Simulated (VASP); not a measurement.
# BN, AlN and GaN side by side

BN, AlN and GaN in one structure type (P6₃mc), each computed with PBE in VASP. They differ in one element alone, B, Al and Ga, which stand in one column of the periodic table. Each panel has its zero at its own valence-band top.

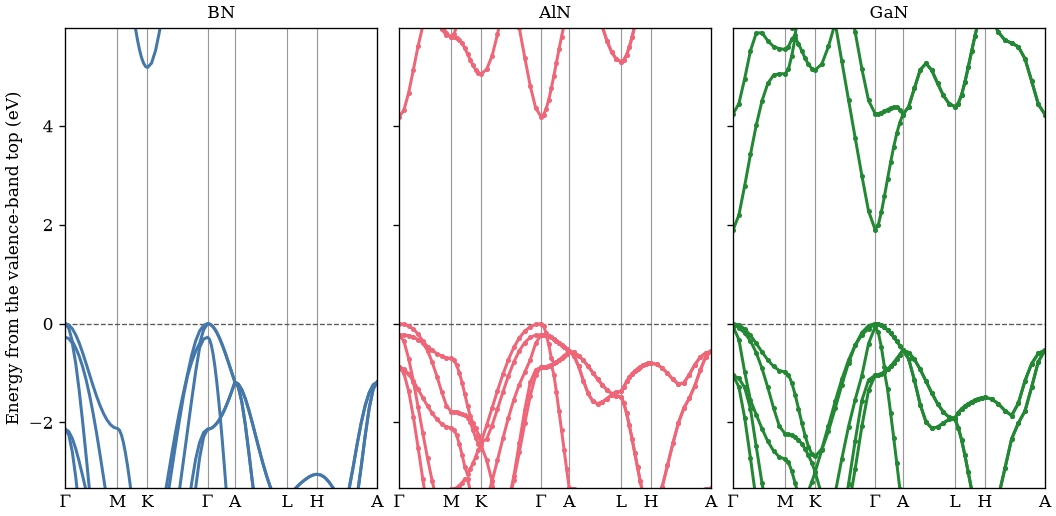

| compound | a (Å) | gap on the path (eV) | kind | valence top | conduction bottom |
| --- | --- | --- | --- | --- | --- |
| BN | 2.54 | 5.18 | indirect | Γ | K |
| AlN | 3.11 | 4.18 | direct | Γ | Γ |
| GaN | 3.19 | 1.90 | direct | Γ | Γ |

From BN to GaN the gap falls at each step, from 5.18 to 1.90 eV. BN is indirect, AlN is direct and GaN is direct.

Run times and hardware (VASP, SCF and bands, 4 atoms), on shared hosts:

| level | formula | k-mesh | cutoff | hardware | wall time |
| --- | --- | --- | --- | --- | --- |
| PBE+D3(BJ) | BN | 10×10×5 | 520 eV | 4 MPI ranks of Intel Xeon 6975P-C (Granite Rapids) | 7.2 s |
| PBE | AlN | 6×6×4 | 450 eV | 8 MPI ranks of Intel Xeon 6975P-C (Granite Rapids) | 4.8 s |
| PBE | GaN | 8×8×4 | 460 eV | 8 MPI ranks of Intel Xeon Platinum 8375C at 2.90GHz (Ice Lake) | 17 s |
